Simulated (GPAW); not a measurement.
# Cost against accuracy in the optics of CrPbO3

Settings are changed, step by step, from a base run on CrPbO3.

Main program and level: GPAW 26.7.0; DFT, LDA, plane-wave PAW (GPAW data sets), scalar-relativistic, RPA, optical limit.

**1. Set-up**

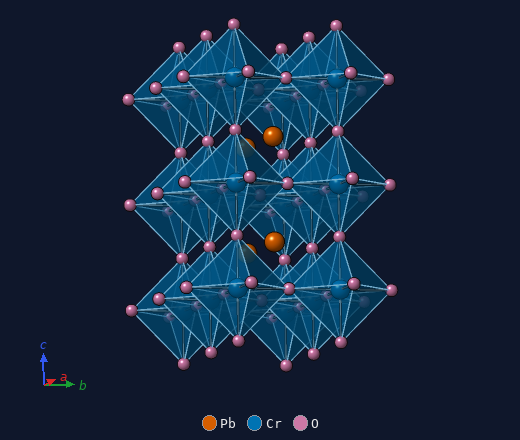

The cell as given, slightly off an axis (lead orange, chromium blue, oxygen pink). 2×1×2 cells are drawn. Some periodic images of atoms are drawn too.

**2. Ground state**

The self-consistent density comes first; it also tells whether there is a gap, which decides the occupations and the need for a Drude term.

This step: DFT, LDA, plane-wave PAW (GPAW data sets), scalar-relativistic, ground state (GPAW 26.7.0).

Input file gs.py:

```python
from ase import Atoms
from ase.dft.bandgap import bandgap
from gpaw import GPAW, PW, FermiDirac

atoms = Atoms(['Pb', 'Cr', 'O', 'O', 'O'],
              cell=[[3.917057000000, 0.000000000000, 0.000000000000],
                    [0.000000000000, 3.917057000000, 0.000000000000],
                    [0.000000000000, 0.000000000000, 3.917057000000]],
              scaled_positions=[[0.500000000000, 0.500000000000, 0.500000000000],
                                [0.000000000000, 0.000000000000, 0.000000000000],
                                [0.500000000000, 0.000000000000, 0.000000000000],
                                [0.000000000000, 0.500000000000, 0.000000000000],
                                [0.000000000000, 0.000000000000, 0.500000000000]],
              pbc=[True, True, True])
atoms.set_initial_magnetic_moments([0.0, 3.0, 0.0, 0.0, 0.0])
atoms.calc = GPAW(mode=PW(400), xc='LDA', kpts={'size': (6, 6, 6), 'gamma': True},
                  occupations=FermiDirac(0.05), maxiter=150, txt='gs.txt')
print('energy (eV)', atoms.get_potential_energy())
print('Fermi level (eV)', atoms.calc.get_fermi_level())
print('valence electrons', atoms.calc.get_number_of_electrons())
print('gap (eV)', bandgap(atoms.calc, output=None)[0])
print('direct gap (eV)', bandgap(atoms.calc, direct=True, output=None)[0])
print('moments', atoms.get_magnetic_moments().round(3).tolist())
atoms.calc.write('gs.gpw')
```

The run is started by

```
$ OMP_NUM_THREADS=1 python gs.py
```

Numbers of over 12 decimals in the logs are rounded to 6 here.

Log:

```text
__  _  _
 | _ |_)|_||  |
 |__||  | ||/\| - 26.7.0

Versions:
  Python: 3.12.14
  ASE:    3.29.0
  Numpy:  2.5.5
  Scipy:  1.18.1
  Libxc:  7.0.0

Input parameters:
  mode=PW(ecut=400.0),
  kpts=MonkhorstPack(size=(6, 6, 6), gamma=True),
  maxiter=150,
  occupations=Occupations(name='fermi-dirac', width=0.05, fixmagmom=False),
  xc=XC(name='LDA')

Diagonalizing LCAO Hamiltonian
Converting LCAO to pw mode
   .---------.
[...]
|         26 |        14.197 |     0.000 |        14.210 |     0.000 |
|        ... |               |           |               |           |
|         28 |        16.546 |     0.000 |        16.585 |     0.000 |

No gap
No difference between direct/indirect transitions

--- standard output ---
energy (eV) -34.521094
Fermi level (eV) 7.264957
valence electrons 38.0
gap (eV) 0.0
direct gap (eV) 0.0
moments [-0.008, 1.904, -0.012, -0.012, -0.012]
[key lines of the parts left out:]
Converged in 14 steps
Free energy:     -34.535444
dipole moment: (-32.017140, -32.017140, -32.017140)  # |e|*Ang
```

The job ended after 25 s (1 thread of Arm Neoverse V2, shared host; peak memory 0.17 GiB).

This step gave:

```
energy       : -34.52 eV
Fermi energy : 7.265 eV
electrons    : 38
site moments : -0.008, 1.904, -0.012, -0.012, -0.012 μB
```

There are states at the Fermi level within the smearing, so the occupations stay smeared and the carriers get a Drude term.

**3. Bands for the response**

The response needs many more empty bands than the density does.

This step: DFT, LDA, plane-wave PAW (GPAW data sets), scalar-relativistic, bands at fixed density (GPAW 26.7.0).

Input file nscf.py:

```python
from ase.dft.bandgap import bandgap
from gpaw import GPAW, FermiDirac

calc = GPAW('gs.gpw').fixed_density(kpts={'size': (8, 8, 8), 'gamma': True}, nbands=47, convergence={'bands': 41},
                                    occupations=FermiDirac(0.05), txt='nscf.txt')
print('gap (eV)', bandgap(calc, output=None)[0])
print('direct gap (eV)', bandgap(calc, direct=True, output=None)[0])
print('top band over the Fermi level (eV)', min(calc.get_eigenvalues(kpt=k)[40] for k in range(len(calc.get_ibz_k_points()))) - calc.get_fermi_level())
calc.write('full.gpw', mode='all')
```

The run is started by

```
$ OMP_NUM_THREADS=1 python nscf.py
```

Log:

```text
Diagonalizing LCAO Hamiltonian
Converting LCAO to pw mode
convergence criteria:
- Maximum integral of absolute [eigenst]ate change: 4e-08 eV^2 / valence electron
maximum number of iterations: 150

SCF iterations
|iter     |      energy | eigst |  dens |  magmom |
|iter:   1||             | +2.89 |       |  +1.9968|
|iter:   2||             | +1.83 |       |  +1.9968|
|iter:   3||             | +1.61 |       |  +1.9968|
[...]
|iter:  12||             | -6.40 |       |  +1.9968|
|iter:  13||             | -7.07 |       |  +1.9968|
|iter:  14||             | -7.61c|       |  +1.9968|
SCF steps: 14
  __  _  _
 | _ |_)|_||  |
 |__||  | ||/\| - 26.7.0

Versions:
  Python: 3.12.14
  ASE:    3.29.0
  Numpy:  2.5.5
  Scipy:  1.18.1
  Libxc:  7.0.0

Input parameters:
  mode=PW(ecut=400.0),
  convergence={'bands': 41},
  gpts=array([20, 20, 20]),
  kpts=MonkhorstPack(size=(8, 8, 8), gamma=True),
  maxiter=150,
  nbands=47,
  occupations=Occupations(name='fermi-dirac', width=0.05, fixmagmom=False),
  parallel={},
  xc=XC(name='LDA')

--- standard output ---
gap (eV) 0.0
direct gap (eV) 0.0
top band over the Fermi level (eV) 18.796505
```

Wall time 62 s (1 thread); peak memory 0.23 GiB.

**4. Dielectric function, RPA**

Local fields let the induced charge screen the field inside the cell, which as a rule lowers ε, most along directions where the density is uneven.

This step: DFT, LDA, plane-wave PAW (GPAW data sets), scalar-relativistic, RPA, optical limit (GPAW 26.7.0).

Input file df.py:

```python
from gpaw.response.df import DielectricFunction

df = DielectricFunction('full.gpw', frequencies={'type': 'nonlinear', 'domega0': 0.03, 'omega2': 8},
                        ecut=80,
                        eta=0.1,
                        nbands=41,
                        rate=0.2,
                        txt='df.txt')
for direction in ['x']:
    df.get_dielectric_function(xc='RPA', direction=direction, filename=f'df_{direction}.csv')
```

The run is started by

```
$ OMP_NUM_THREADS=1 python df.py
```

Log:

```text
Using integrator: PointIntegrator
NonLinearFrequencyDescriptor(from 0.000 to 39.955 eV, 435 points)
Nonperiodic BCs:  [False False False]
Using integrator: PointIntegrator
NonLinearFrequencyDescriptor(from 0.000 to 39.955 eV, 435 points)
Nonperiodic BCs:  [False False False]
Using integrator: PointIntegrator

Calculating chi0 body with:
    Ground state adapter containing:
    Number of spins: 2
    Number of kpoints: 512
    Number of irreducible kpoints: 35
    Number of completely occupied states: 18
    Number of partially occupied states: 23

[...]
Integral kind: spectral function wings

Calculating drude chi0 with:
    Number of frequency points:435
    Plasma frequency decay rate: 0.2 eV

    Ground state adapter containing:
    Number of spins: 2
    Number of kpoints: 512
    Number of irreducible kpoints: 35
    Number of completely occupied states: 18
    Number of partially occupied states: 23

Symmetries of q_c:
    Direct symmetries (Uq -> q): 48
    Indirect symmetries (TUq -> q): 0
In total 48 allowed symmetries.

35 groups of equivalent kpoints. 93.1640625% reduction.

Integral kind: intraband
Plasma frequency:
[[2.33-0.j 0.  +0.j 0.  +0.j]
 [0.  +0.j 2.33-0.j 0.  +0.j]
 [0.  +0.j 0.  +0.j 2.33-0.j]]
```

Elapsed: 14 s, on 1 thread; peak memory 0.45 GiB.

Numbers from this step:

* centre of weight of the strongest loss peak in the window: 10.87 eV

The Im ε, E ∥ x has structure finer than the step of the table below, so its rows give means over 1 eV, whole bins alone (the curve runs from 0.619 to 15.0 eV). Peaks (eV: height): 2.8: 9.30, 3.3: 9.82, 5.3: 8.33, 6.0: 7.40, 7.6: 7.01, 8.5: 6.19, 9.0: 5.43.

Sum at mesh points, not converged in k. Im ε, E ∥ x against photon energy; means over each step:

```csv
photon energy (eV),"Im ε, E ∥ x"
2,4.49
3,8.32
4,6.83
5,7.01
6,6.85
7,5.98
8,5.81
9,4.16
10,1.86
11,1.41
12,1.63
13,2.29
14,3.40
```

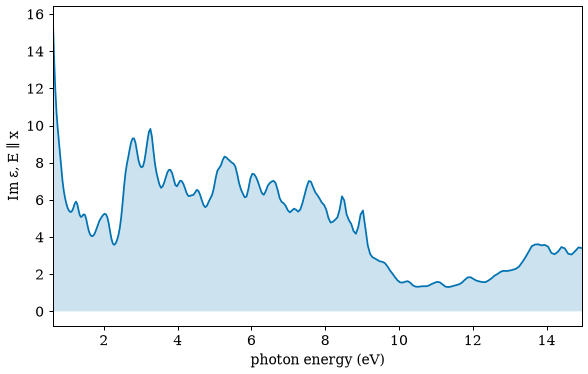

Im ε, E ∥ x against photon energy.

**5. Broadening, 0.5 eV**

The broadening is typed; it stands in for lifetimes and for the finite mesh, and it sets peak heights.

df.py: that of step 4 with these lines changed.

```diff
@@ -4,3 +4,3 @@
                         ecut=80,
-                        eta=0.1,
+                        eta=0.5,
                         nbands=41,
```

The run is started by

```
$ OMP_NUM_THREADS=1 python df.py
```

Log:

```text
Using integrator: PointIntegrator
NonLinearFrequencyDescriptor(from 0.000 to 39.955 eV, 435 points)
Nonperiodic BCs:  [False False False]
Using integrator: PointIntegrator
NonLinearFrequencyDescriptor(from 0.000 to 39.955 eV, 435 points)
Nonperiodic BCs:  [False False False]
Using integrator: PointIntegrator

Calculating chi0 body with:
    Ground state adapter containing:
    Number of spins: 2
    Number of kpoints: 512
    Number of irreducible kpoints: 35
    Number of completely occupied states: 18
    Number of partially occupied states: 23

[...]
Integral kind: spectral function wings

Calculating drude chi0 with:
    Number of frequency points:435
    Plasma frequency decay rate: 0.2 eV

    Ground state adapter containing:
    Number of spins: 2
    Number of kpoints: 512
    Number of irreducible kpoints: 35
    Number of completely occupied states: 18
    Number of partially occupied states: 23

Symmetries of q_c:
    Direct symmetries (Uq -> q): 48
    Indirect symmetries (TUq -> q): 0
In total 48 allowed symmetries.

35 groups of equivalent kpoints. 93.1640625% reduction.

Integral kind: intraband
Plasma frequency:
[[2.33-0.j 0.  +0.j 0.  +0.j]
 [0.  +0.j 2.33-0.j 0.  +0.j]
 [0.  +0.j 0.  +0.j 2.33-0.j]]
```

Run time: 14 s. Hardware: 1 thread; peak memory 0.45 GiB.

The Im ε has structure finer than the step of the table below, so its rows give means over 1 eV, whole bins alone (the curve runs from 0.619 to 15.0 eV). Peaks (eV: height): base run 2.8: 9.30, 3.3: 9.82, 5.3: 8.33, 6.0: 7.40, 7.6: 7.01, 8.5: 6.19, 9.0: 5.43; broadening, 0.5 eV 3.2: 6.90.

The runs together. Table of Im ε by photon energy; means over each step:

```csv
photon energy (eV),base run,"broadening, 0.5 eV"
2,4.49,4.94
3,8.32,6.60
4,6.83,6.43
5,7.01,6.42
6,6.85,6.34
7,5.98,5.72
8,5.81,5.17
9,4.16,3.90
10,1.86,2.31
11,1.41,1.77
12,1.63,1.86
13,2.29,2.35
14,3.40,2.95
```

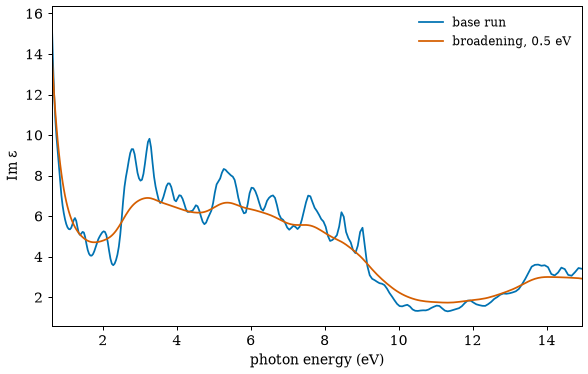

Im ε, plotted against photon energy.

**6. Local-field cutoff, 100 eV**

Local fields come from the short-wavelength part of the response; the cutoff sets how many plane waves describe it.

df.py: that of step 5 with these lines changed.

```diff
@@ -3,4 +3,4 @@
 df = DielectricFunction('full.gpw', frequencies={'type': 'nonlinear', 'domega0': 0.03, 'omega2': 8},
-                        ecut=80,
-                        eta=0.5,
+                        ecut=100,
+                        eta=0.1,
                         nbands=41,
```

The run is started by

```
$ OMP_NUM_THREADS=1 python df.py
```

Log:

```text
Using integrator: PointIntegrator
NonLinearFrequencyDescriptor(from 0.000 to 39.955 eV, 435 points)
Nonperiodic BCs:  [False False False]
Using integrator: PointIntegrator
NonLinearFrequencyDescriptor(from 0.000 to 39.955 eV, 435 points)
Nonperiodic BCs:  [False False False]
Using integrator: PointIntegrator

Calculating chi0 body with:
    Ground state adapter containing:
    Number of spins: 2
    Number of kpoints: 512
    Number of irreducible kpoints: 35
    Number of completely occupied states: 18
    Number of partially occupied states: 23

[...]
Integral kind: spectral function wings

Calculating drude chi0 with:
    Number of frequency points:435
    Plasma frequency decay rate: 0.2 eV

    Ground state adapter containing:
    Number of spins: 2
    Number of kpoints: 512
    Number of irreducible kpoints: 35
    Number of completely occupied states: 18
    Number of partially occupied states: 23

Symmetries of q_c:
    Direct symmetries (Uq -> q): 48
    Indirect symmetries (TUq -> q): 0
In total 48 allowed symmetries.

35 groups of equivalent kpoints. 93.1640625% reduction.

Integral kind: intraband
Plasma frequency:
[[2.33-0.j 0.  +0.j 0.  +0.j]
 [0.  +0.j 2.33-0.j 0.  +0.j]
 [0.  +0.j 0.  +0.j 2.33-0.j]]
```

Run time: 17 s. Hardware: 1 thread; peak memory 0.71 GiB.

Numbers from this step:

* centre of weight of the strongest loss peak in the window: 10.82 eV

The Im ε has structure finer than the step of the table below, so its rows give means over 1 eV, whole bins alone (the curve runs from 0.619 to 15.0 eV). Peaks (eV: height): base run 2.8: 9.30, 3.3: 9.82, 5.3: 8.33, 6.0: 7.40, 7.6: 7.01, 8.5: 6.19, 9.0: 5.43; local-field cutoff, 100 eV 2.0: 5.25, 2.8: 9.30, 3.3: 9.81, 5.3: 8.46, 6.0: 7.52, 7.6: 7.07, 9.0: 5.07.

The runs together. Im ε against photon energy; means over each step:

```csv
photon energy (eV),base run,"local-field cutoff, 100 eV"
2,4.49,4.49
3,8.32,8.32
4,6.83,6.84
5,7.01,7.07
6,6.85,6.98
7,5.98,6.10
8,5.81,5.61
9,4.16,3.93
10,1.86,1.78
11,1.41,1.28
12,1.63,1.51
13,2.29,2.15
14,3.40,3.19
```

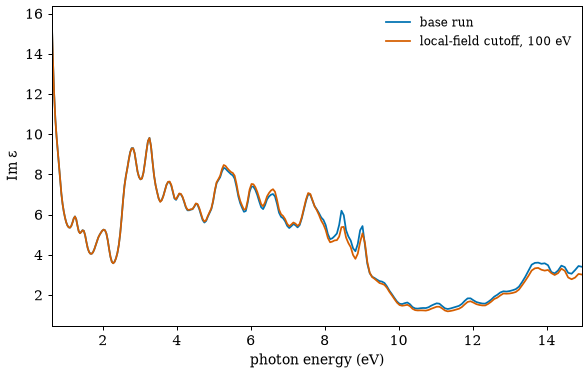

Im ε, plotted against photon energy.

The centre of weight of the strongest loss peak goes from 10.9 to 10.8 eV, at about the same cost with the bands' step included (this step alone took 17 s, against 14 s).

**7. Tetrahedron sum**

Another way to do the sum over the zone.

df.py: that of step 6 with these lines changed.

```diff
@@ -3,5 +3,6 @@
 df = DielectricFunction('full.gpw', frequencies={'type': 'nonlinear', 'domega0': 0.03, 'omega2': 8},
-                        ecut=100,
+                        ecut=80,
                         eta=0.1,
                         nbands=41,
+                        integrationmode='tetrahedron integration',
                         rate=0.2,
```

The run is started by

```
$ OMP_NUM_THREADS=1 python df.py
```

Log:

```text
Using integrator: TetrahedronIntegrator
NonLinearFrequencyDescriptor(from 0.000 to 39.955 eV, 435 points)
Nonperiodic BCs:  [False False False]
Using integrator: TetrahedronIntegrator
NonLinearFrequencyDescriptor(from 0.000 to 39.955 eV, 435 points)
Nonperiodic BCs:  [False False False]
Using integrator: TetrahedronIntegrator

Calculating chi0 body with:
    Ground state adapter containing:
    Number of spins: 2
    Number of kpoints: 512
    Number of irreducible kpoints: 35
    Number of completely occupied states: 18
    Number of partially occupied states: 23

[...]
In total 48 allowed symmetries.

35 groups of equivalent kpoints. 93.1640625% reduction.

Calculating drude chi0 with:
    Number of frequency points:435
    Plasma frequency decay rate: 0.2 eV

    Ground state adapter containing:
    Number of spins: 2
    Number of kpoints: 512
    Number of irreducible kpoints: 35
    Number of completely occupied states: 18
    Number of partially occupied states: 23

Symmetries of q_c:
    Direct symmetries (Uq -> q): 48
    Indirect symmetries (TUq -> q): 0
In total 48 allowed symmetries.

35 groups of equivalent kpoints. 93.1640625% reduction.

Plasma frequency:
[[2.26+0.j 0.  +0.j 0.  +0.j]
 [0.  -0.j 2.26+0.j 0.  +0.j]
 [0.  +0.j 0.  +0.j 2.26+0.j]]
```

Wall time 21 s (1 thread); peak memory 0.47 GiB.

Numbers from this step:

| Property | Result |
| --- | --- |
| centre of weight of the strongest loss peak in the window | 10.92 eV |

The tetrahedron sum gives smoother curves; where it departs from the point sum, at least one of the two isn't converged on this mesh.

The Im ε has structure finer than the step of the table below, so its rows give means over 1 eV, whole bins alone (the curve runs from 0.619 to 15.0 eV). Peaks (eV: height): base run 2.8: 9.30, 3.3: 9.82, 5.3: 8.33, 6.0: 7.40, 7.6: 7.01, 8.5: 6.19, 9.0: 5.43; tetrahedron sum 3.1: 9.14, 5.5: 7.57, 13.9: 3.93.

The runs together. Im ε against photon energy; means over each step:

```csv
photon energy (eV),base run,tetrahedron sum
2,4.49,4.79
3,8.32,8.04
4,6.83,7.15
5,7.01,6.64
6,6.85,6.90
7,5.98,6.44
8,5.81,5.67
9,4.16,4.43
10,1.86,1.89
11,1.41,1.37
12,1.63,1.60
13,2.29,2.28
14,3.40,3.52
```

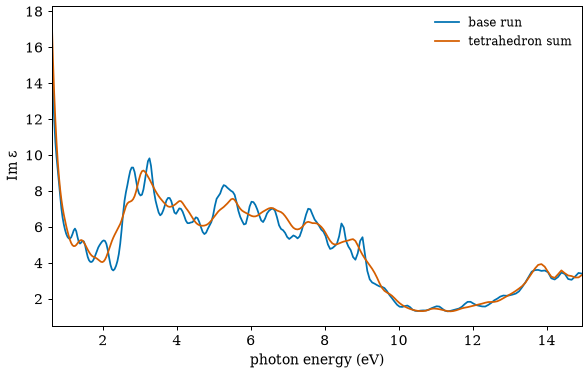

Im ε against photon energy.

The centre of weight of the strongest loss peak stays at 10.9 eV, at about the same cost with the bands' step included (this step alone took 21 s, against 14 s).

[end of part 1 of 2]

[Machine, clock and banner lines and Python warnings are left out of the logs.]

[Logs are printed without paths, hosts, clocks, repeated set-up lines and the standing remarks that a program may print on its own settings, such as how far it seeks lower states.]

[Hosts, paths, dates, database ids (printed as entryN), source tags and the programs' standing remarks are cut or masked in the printed files.]
